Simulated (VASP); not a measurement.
# Dynamics of InSe at finite temperature

What do the atoms of InSe do when heated? The start is a cell from a database of measured crystal structures.

Calculated with VASP 6.6.1; LDA; plane waves and PAW (In, Se).

The database entry behind the starting cell differs from later determinations by our own check (c about 1.7 % long), so it need not match the best structure at ambient conditions.

### Step 1. The starting structure

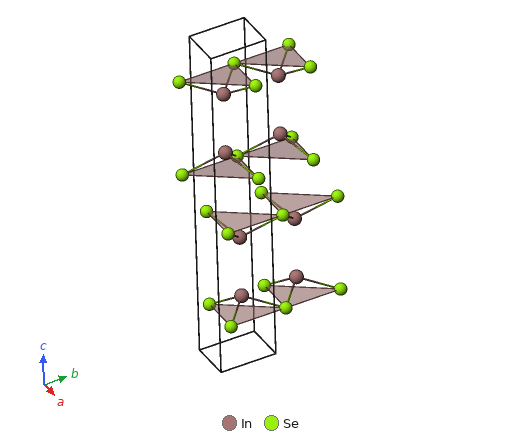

Start, viewed slightly off an axis; indium brown, selenium green. 1×2×1 cells are drawn. Some periodic images of atoms are drawn too.

### Step 2. Relax the host

The later steps need the crystal at this functional's own lattice; a raised cutoff keeps the stress reliable while the cell changes.

The input, INCAR:

```
SYSTEM = InSe
PREC = Accurate
ENCUT = 350
EDIFF = 1E-06
NELM = 120
ISMEAR = 0
SIGMA = 0.1
LREAL = .FALSE.
ALGO = Normal
GGA = CA
NBANDS = 26
LORBIT = 11
LWAVE = .FALSE.
LCHARG = .FALSE.
KPAR = 4
LASPH = .TRUE.
IBRION = 2
NSW = 40
ISIF = 3
EDIFFG = -0.02
POTIM = 0.4
```

The input, POSCAR:

```
InSe
1.0
    4.0500000000      0.0000000000      0.0000000000
   -2.0250000000      3.5074028853      0.0000000000
    0.0000000000      0.0000000000     16.9300000000
In Se
4 4
Direct
    0.6666666667      0.3333333333      0.8430000000
    0.3333333333      0.6666666667      0.3430000000
    0.6666666667      0.3333333333      0.6570000000
    0.3333333333      0.6666666667      0.1570000000
    0.6666666667      0.3333333333      0.3980000000
    0.3333333333      0.6666666667      0.8980000000
    0.6666666667      0.3333333333      0.1020000000
    0.3333333333      0.6666666667      0.6020000000
```

The input, KPOINTS:

```
Automatic mesh
0
Gamma
5 5 2
0 0 0
```

PAW data sets: In and Se (LDA family, release 64).

Launch:

```bash
$ mpirun -np 4 vasp_std
```

What it wrote:

```text
[banner, memory and clock lines left out]
running    4 mpi-ranks, on    1 nodes
 distrk:  each k-point on    1 cores,    4 groups
 distr:  one band on    1 cores,    1 groups

 POSCAR found type information on POSCAR InSe
 POSCAR found :  2 types and       8 ions
 LDA part: xc-table for (Slater(with rela. corr.)+CA(PZ))
 , standard interpolation
 POSCAR, INCAR and KPOINTS ok, starting setup
 FFT: planning ... GRIDC
 FFT: planning ... GRID_SOFT
 FFT: planning ... GRID
 WAVECAR not read
 entering main loop
       N       E                     dE             d eps       ncg     rms          rms(c)
DAV:   1     0.152516553795E+03    0.15252E+03   -0.10450E+04   520   0.803E+02
DAV:   2    -0.174910243187E+02   -0.17001E+03   -0.16423E+03   690   0.154E+02
DAV:   3    -0.325617966807E+02   -0.15071E+02   -0.14988E+02   666   0.517E+01
DAV:   4    -0.328017139989E+02   -0.23992E+00   -0.23958E+00   664   0.746E+00
DAV:   5    -0.328055587654E+02   -0.38448E-02   -0.38415E-02   684   0.903E-01    0.117E+01
DAV:   6    -0.317979396838E+02    0.10076E+01   -0.12522E+00   580   0.392E+00    0.700E+00
DAV:   7    -0.315225762502E+02    0.27536E+00   -0.85003E-01   622   0.307E+00    0.113E+00
DAV:   8    -0.315032684823E+02    0.19308E-01   -0.98951E-02   636   0.125E+00    0.581E-01
DAV:   9    -0.315031740679E+02    0.94414E-04   -0.10333E-02   608   0.434E-01    0.123E-01
DAV:  10    -0.315029385628E+02    0.23551E-03   -0.76786E-04   660   0.107E-01    0.799E-02
DAV:  11    -0.315029511684E+02   -0.12606E-04   -0.11209E-04   636   0.420E-02    0.136E-02
DAV:  12    -0.315029497723E+02    0.13961E-05   -0.54426E-06   684   0.940E-03    0.454E-03
DAV:  13    -0.315029499035E+02   -0.13121E-06   -0.98076E-07   346   0.421E-03
   1 F= -.31502950E+02 E0= -.31500703E+02  d E =-.315029E+02
 curvature:   0.00 expect dE= 0.000E+00 dE for cont linesearch  0.000E+00
 trial: gam= 0.00000 g(F)=  0.178E+01 g(S)=  0.126E+01 ort = 0.000E+00 (trialstep = 0.100E+01)
 search vector abs. value=  0.304E+01
 bond charge predicted
       N       E                     dE             d eps       ncg     rms          rms(c)
DAV:   1    -0.334812107338E+02   -0.19783E+01   -0.58051E+01   536   0.311E+01    0.630E+00
DAV:   2    -0.328392355803E+02    0.64198E+00   -0.39304E+00   598   0.885E+00    0.317E+00
DAV:   3    -0.326828346581E+02    0.15640E+00   -0.70666E-01   580   0.295E+00    0.158E+00
DAV:   4    -0.326457095629E+02    0.37125E-01   -0.34834E-02   554   0.895E-01    0.705E-01
DAV:   5    -0.326359167714E+02    0.97928E-02   -0.18355E-02   560   0.526E-01    0.229E-01
DAV:   6    -0.326360413357E+02   -0.12456E-03   -0.10215E-03   562   0.132E-01    0.118E-01
DAV:   7    -0.326359844938E+02    0.56842E-04   -0.15775E-04   628   0.492E-02    0.484E-02
DAV:   8    -0.326359853697E+02   -0.87590E-06   -0.43839E-05   602   0.253E-02    0.115E-02
DAV:   9    -0.326359867844E+02   -0.14148E-05   -0.60248E-06   544   0.103E-02    0.704E-03
DAV:  10    -0.326359864084E+02    0.37600E-06   -0.10564E-06   322   0.418E-03
   2 F= -.32635986E+02 E0= -.32635897E+02  d E =-.113304E+01
[... from here on, the cycles between the ionic steps are left out ...]
   3 F= -.32677121E+02 E0= -.32676929E+02  d E =-.117417E+01
   4 F= -.33036296E+02 E0= -.33036279E+02  d E =-.359175E+00
   5 F= -.33124874E+02 E0= -.33124729E+02  d E =-.447754E+00
   6 F= -.33224612E+02 E0= -.33223539E+02  d E =-.997374E-01
   7 F= -.33239972E+02 E0= -.33239120E+02  d E =-.115098E+00
   8 F= -.33301107E+02 E0= -.33301005E+02  d E =-.611354E-01
   9 F= -.33303382E+02 E0= -.33303332E+02  d E =-.634099E-01
  10 F= -.33306188E+02 E0= -.33306145E+02  d E =-.280624E-02
  11 F= -.33306682E+02 E0= -.33306642E+02  d E =-.329993E-02
  12 F= -.33308019E+02 E0= -.33307980E+02  d E =-.133734E-02
  13 F= -.33308636E+02 E0= -.33308599E+02  d E =-.195430E-02
  14 F= -.33309336E+02 E0= -.33309296E+02  d E =-.699819E-03
  15 F= -.33311264E+02 E0= -.33311217E+02  d E =-.262762E-02
  16 F= -.33314250E+02 E0= -.33314187E+02  d E =-.561428E-02
  17 F= -.33316557E+02 E0= -.33316452E+02  d E =-.792104E-02
  18 F= -.33317099E+02 E0= -.33316961E+02  d E =-.541713E-03
  19 F= -.33317099E+02 E0= -.33316962E+02  d E =-.541945E-03
 curvature:  -0.50 expect dE=-0.171E-03 dE for cont linesearch -0.829E-06
 trial: gam= 0.34680 g(F)=  0.207E-03 g(S)=  0.135E-03 ort =-0.430E-04 (trialstep = 0.102E+01)
 search vector abs. value=  0.446E-03
 bond charge predicted
       N       E                     dE             d eps       ncg     rms          rms(c)
DAV:   1    -0.333175274316E+02   -0.42826E-03   -0.93295E-03   526   0.412E-01    0.531E-02
DAV:   2    -0.333174149929E+02    0.11244E-03   -0.35611E-04   632   0.846E-02    0.281E-02
DAV:   3    -0.333173612344E+02    0.53758E-04   -0.66306E-05   638   0.354E-02    0.114E-02
DAV:   4    -0.333173536902E+02    0.75442E-05   -0.23792E-05   636   0.193E-02    0.317E-03
DAV:   5    -0.333173537438E+02   -0.53610E-07   -0.17165E-06   424   0.525E-03
  20 F= -.33317354E+02 E0= -.33317188E+02  d E =-.254698E-03
 trial-energy change:   -0.000255  1 .order   -0.000254   -0.000334   -0.000175
 step:   2.1444(harm=  2.1444)  dis= 0.00214  next Energy=   -33.317449 (dE=-0.350E-03)
 reached required accuracy - stopping structural energy minimisation
```

It took 5.7 min on 4 MPI ranks of Intel Xeon Platinum 8259CL at 2.50GHz (Skylake/Cascade Lake), shared host; peak memory 0.99 GiB; 17 min of CPU time.

Lines that name or quote the potential files are left out of all logs, and their timing lines are given in words.

From OUTCAR (step 2):

```text
ion  position               nearest neighbor table
   1  0.667  0.333  0.843-   6 2.52   6 2.52   6 2.52   3 3.15
   2  0.333  0.667  0.343-   5 2.52   5 2.52   5 2.52   4 3.15
   3  0.667  0.333  0.657-   8 2.52   8 2.52   8 2.52   1 3.15
   4  0.333  0.667  0.157-   7 2.52   7 2.52   7 2.52   2 3.15
   5  0.667  0.333  0.398-   2 2.52   2 2.52   2 2.52
   6  0.333  0.667  0.898-   1 2.52   1 2.52   1 2.52
   7  0.667  0.333  0.102-   4 2.52   4 2.52   4 2.52
   8  0.333  0.667  0.602-   3 2.52   3 2.52   3 2.52

  LATTYP: Found a hexagonal cell.
 ALAT       =     4.0500000000
 C/A-ratio  =     4.1802469136

 Subroutine GETGRP returns: Found 24 space group operations
 (whereof 12 operations were pure point group operations)

The static configuration has the point symmetry D_3d.
 The point group associated with its full space group is D_6h.

 Found     10 irreducible k-points:

   k-points           NKPTS =     10   k-points in BZ     NKDIM =     10   number of bands    NBANDS=     26

   dimension x,y,z NGX =    28 NGY =   28 NGZ =  108
   dimension x,y,z NGXF=    56 NGYF=   56 NGZF=  216

   ENCUT  =  350.0 eV  25.72 Ry    5.07 a.u.   6.18  6.18 25.83*2*pi/ulx,y,z

   NELECT =      36.0000    total number of electrons

 k-points in reciprocal lattice and weights: Automatic mesh
   0.00000000  0.00000000  0.00000000       0.020
   0.20000000  0.00000000  0.00000000       0.120
   0.40000000 -0.00000000  0.00000000       0.120
   0.20000000  0.20000000  0.00000000       0.120
   0.40000000  0.20000000  0.00000000       0.120
   0.00000000  0.00000000  0.50000000       0.020
   0.20000000  0.00000000  0.50000000       0.120
   0.40000000 -0.00000000  0.50000000       0.120
   0.20000000  0.20000000  0.50000000       0.120
   0.40000000  0.20000000  0.50000000       0.120

 average (electrostatic) potential at core
       1 -39.6704       2 -39.6704       3 -39.6704       4 -39.6704       5 -61.0971
       6 -61.0971       7 -61.0971       8 -61.0971

 E-fermi :   3.3505

 k-point     1 :       0.0000    0.0000    0.0000
  band No.  band energies     occupation
    ...
     14       2.0113      2.00000
     15       2.0113      2.00000
     16       2.0967      2.00000
     17       2.0967      2.00000
     18       3.2121      1.94972
     19       3.4890      0.05028
     20       4.9875      0.00000
     21       5.2502      0.00000
     22       5.2653      0.00000
     23       7.3118      0.00000
    ...

 k-point     2 :       0.2000    0.0000    0.0000
  band No.  band energies     occupation
    ...
     14       1.4050      2.00000
     15       1.6041      2.00000
     16       1.7477      2.00000
     17       2.0724      2.00000
     18       2.8125      2.00000
     19       5.0276      0.00000
     20       5.3577      0.00000
     21       5.4187      0.00000
     22       5.8982      0.00000
     23       6.8608      0.00000
    ...

 k-point     3 :       0.4000   -0.0000    0.0000
  band No.  band energies     occupation
    ...
     14       1.0435      2.00000
     15       1.1992      2.00000
     16       1.2506      2.00000
     17       1.3221      2.00000
     18       1.9602      2.00000
     19       4.2658      0.00000
     20       4.4322      0.00000
     21       5.1316      0.00000
     22       5.2341      0.00000
     23       6.4733      0.00000
    ...

  Total       -0.0011269     -0.0011269     -0.0644514      0.0000000     -0.0000000      0.0000000
  in kB       -0.0079886     -0.0079886     -0.4569043      0.0000000     -0.0000000      0.0000000
  external PRESSURE =      -0.1576272 kB  Pullay stress =       0.0000000 kB

  energy-cutoff  :      350.00
  volume of cell :      226.00
      direct lattice vectors                 reciprocal lattice vectors
     3.985765150 -0.000000000  0.000000000     0.250892856  0.144853058 -0.000000000
    -1.992882575  3.451773873  0.000000000     0.000000000  0.289706115 -0.000000000
     0.000000000  0.000000000 16.427199576    -0.000000000 -0.000000000  0.060874648

 POSITION                                       TOTAL-FORCE (eV/Angst)
 -----------------------------------------------------------------------------------
      1.99288      1.15059     13.68657         0.000000      0.000000      0.018976
     -0.00000      2.30118      5.47297         0.000000      0.000000      0.018976
      1.99288      1.15059     10.95423         0.000000     -0.000000     -0.018976
     -0.00000      2.30118      2.74063         0.000000     -0.000000     -0.018976
      1.99288      1.15059      6.75666        -0.000000     -0.000000     -0.013485
     -0.00000      2.30118     14.97026         0.000000     -0.000000     -0.013485
      1.99288      1.15059      1.45694        -0.000000      0.000000      0.013485
     -0.00000      2.30118      9.67054         0.000000      0.000000      0.013485
 -----------------------------------------------------------------------------------
    total drift:                               -0.000000      0.000000      0.000000

  FREE ENERGIE OF THE ION-ELECTRON SYSTEM (eV)
  ---------------------------------------------------
  free  energy   TOTEN  =       -33.3173537438 eV

  energy  without entropy=      -33.3170216016  energy(sigma->0) =      -33.31718767

 reached required accuracy - stopping structural energy minimisation

 total charge
# of ion       s       p       d       tot
------------------------------------------
    1        1.235   1.337   0.187   2.759
    2        1.235   1.337   0.187   2.759
    3        1.235   1.337   0.187   2.759
    4        1.235   1.337   0.187   2.759
    5        1.480   2.332   0.021   3.834
    6        1.480   2.332   0.021   3.834
    7        1.480   2.332   0.021   3.834
    8        1.480   2.332   0.021   3.834
--------------------------------------------------
tot         10.861  14.676   0.834  26.371

[... 3 further parts left out ...]
```

CONTCAR:

```
InSe
   1.00000000000000
     3.9857651497381599   -0.0000000000000000    0.0000000000000000
    -1.9928825748690799    3.4517738731666463    0.0000000000000000
     0.0000000000000000    0.0000000000000000   16.4271995764626837
  In              Se
     4     4
Direct
     0.6666666667000030    0.3333333332999970    0.8331650888806004
     0.3333333332999970    0.6666666667000030    0.3331650888806004
     0.6666666667000030    0.3333333332999970    0.6668349111193996
     0.3333333332999970    0.6666666667000030    0.1668349111193996
     0.6666666667000030    0.3333333332999970    0.4113092555163471
     0.3333333332999970    0.6666666667000030    0.9113092555163473
     0.6666666667000030    0.3333333332999970    0.0886907444836528
     0.3333333332999970    0.6666666667000030    0.5886907444836527
```

The gap is read on the k-mesh alone, so it is an upper bound where the band edges lie off the mesh. The data set In keeps the semicore shell frozen, which is cheaper and a little less accurate. The run keeps the 24 symmetry operations of its start, so it cannot find a distortion of lower symmetry.

Step by step:

| step | energy less that of the first step (eV) | largest force (eV/Å) | pressure (GPa) | volume (Å³) |
| --- | --- | --- | --- | --- |
| 1 | 0.0000 | 2.8394 | 4.80 | 240.49 |
| 2 | -1.1330 | 0.5397 | -3.98 | 266.12 |
| 3 | -1.1742 | 0.9363 | -2.92 | 261.47 |
| 4 | -1.5333 | 0.3775 | -1.86 | 248.43 |
| 5 | -1.6219 | 0.2998 | -0.65 | 238.88 |
| 6 | -1.7217 | 0.4040 | 0.56 | 232.43 |
| 7 | -1.7370 | 0.4948 | 1.32 | 228.75 |
| 8 | -1.7982 | 0.1589 | 0.12 | 230.63 |
| 9 | -1.8004 | 0.0824 | -0.14 | 231.04 |
| 10 | -1.8032 | 0.0547 | -0.13 | 230.41 |
| 11 | -1.8037 | 0.0789 | -0.11 | 230.00 |
| 12 | -1.8051 | 0.0632 | 0.04 | 229.10 |
| 13 | -1.8057 | 0.0884 | 0.28 | 227.82 |
| 14 | -1.8064 | 0.0847 | 0.28 | 227.70 |
| 15 | -1.8083 | 0.0733 | 0.26 | 227.36 |
| 16 | -1.8113 | 0.0502 | 0.21 | 226.68 |
| 17 | -1.8136 | 0.0148 | 0.14 | 225.32 |
| 18 | -1.8141 | 0.0266 | -0.04 | 225.99 |
| 19 | -1.8141 | 0.0259 | -0.04 | 225.98 |
| 20 | -1.8144 | 0.0190 | -0.02 | 226.00 |

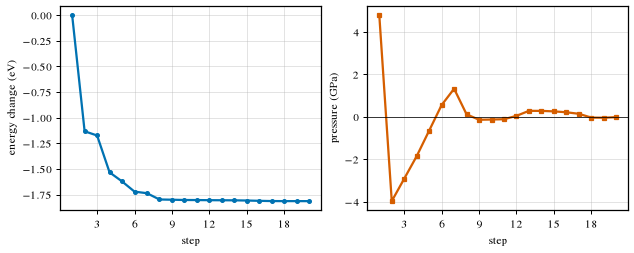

Energy and pressure along the relaxation.

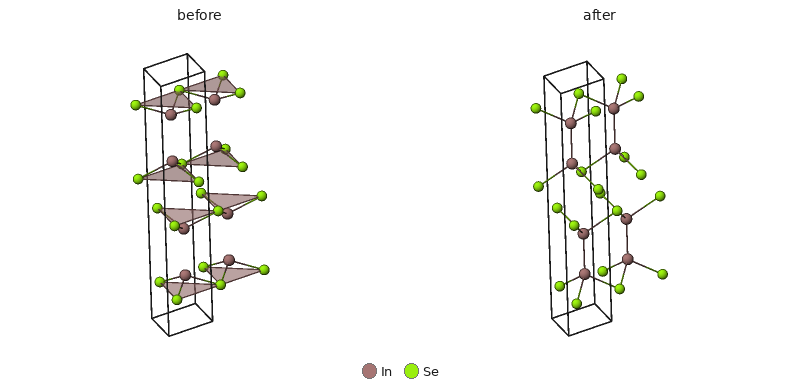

The structure before and after the relaxation, drawn at the same scale.

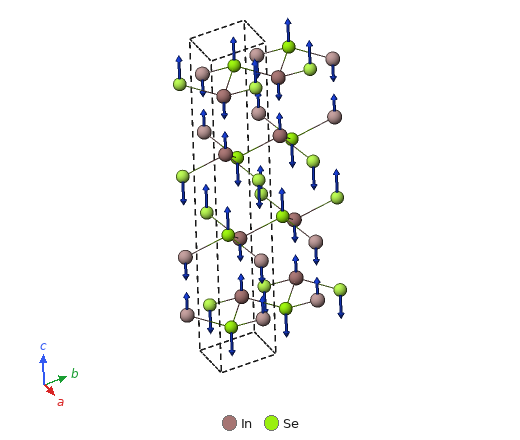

Displacements in the relaxation, exaggerated, measured against the changing cell; the longest in the cell stands for 0.22 Å. 1×2×1 cells are drawn. Some periodic images of atoms are drawn too.

```csv
"conventional cell, symmetrised",before,after,change
a (Å),4.050,3.986,-1.6 %
b (Å),4.050,3.986,-1.6 %
c (Å),16.930,16.427,-3.0 %
volume (Å³/atom),30.06,28.25,-6.0 %
```

The atoms that moved most (Å, as changes of fractional coordinates times the final cell):

| atom | dx | dy | dz | length |
| --- | --- | --- | --- | --- |
| Se6 | 0.000 | 0.000 | 0.219 | 0.219 |
| Se5 | 0.000 | 0.000 | 0.219 | 0.219 |
| Se8 | 0.000 | 0.000 | -0.219 | 0.219 |
| Se7 | 0.000 | 0.000 | -0.219 | 0.219 |
| In2 | 0.000 | 0.000 | -0.162 | 0.162 |
| In4 | 0.000 | 0.000 | 0.162 | 0.162 |
| In3 | 0.000 | 0.000 | 0.162 | 0.162 |
| In1 | 0.000 | 0.000 | -0.162 | 0.162 |

The relaxed structure:

```xyz
8
Lattice="3.9858 0.0000 0.0000 -1.9929 3.4518 0.0000 0.0000 0.0000 16.4272" Properties=species:S:1:pos:R:3 pbc="T T T"
In    1.9929    1.1506   13.6866
In    0.0000    2.3012    5.4730
In    1.9929    1.1506   10.9542
In    0.0000    2.3012    2.7406
Se    1.9929    1.1506    6.7567
Se    0.0000    2.3012   14.9703
Se    1.9929    1.1506    1.4569
Se    0.0000    2.3012    9.6705
```

A gap read on the k-mesh alone can miss the band edges.

This step gave:

| Quantity | Value |
| --- | --- |
| electronic cycles | 142 |
| electrons | 36 |
| free energy (TOTEN) | -33.32 eV |
| energy at zero smearing | -33.32 eV |
| Fermi energy | 3.350 eV |
| metallic | no |
| gap on the k-mesh | 0.2769 eV |
| least direct gap on the k-mesh | 0.2769 eV |

The run ended after 20 ionic steps, 1.814 eV below its first step, once forces and stress met EDIFFG = -0.02.

(Part 1 of 6 ends here.)

[Lines on the potential files, build, host, timing and source positions are cut from VASP's logs without a mark.]

[Logs are printed without paths, hosts, clocks, repeated set-up lines and the standing remarks that a program may print on its own settings, such as how far it seeks lower states.]

[Hosts, paths, dates, database ids (printed as entryN), source tags and the programs' standing remarks are cut or masked in the printed files.]

[Runs that stopped without an error message from VASP are left out.]
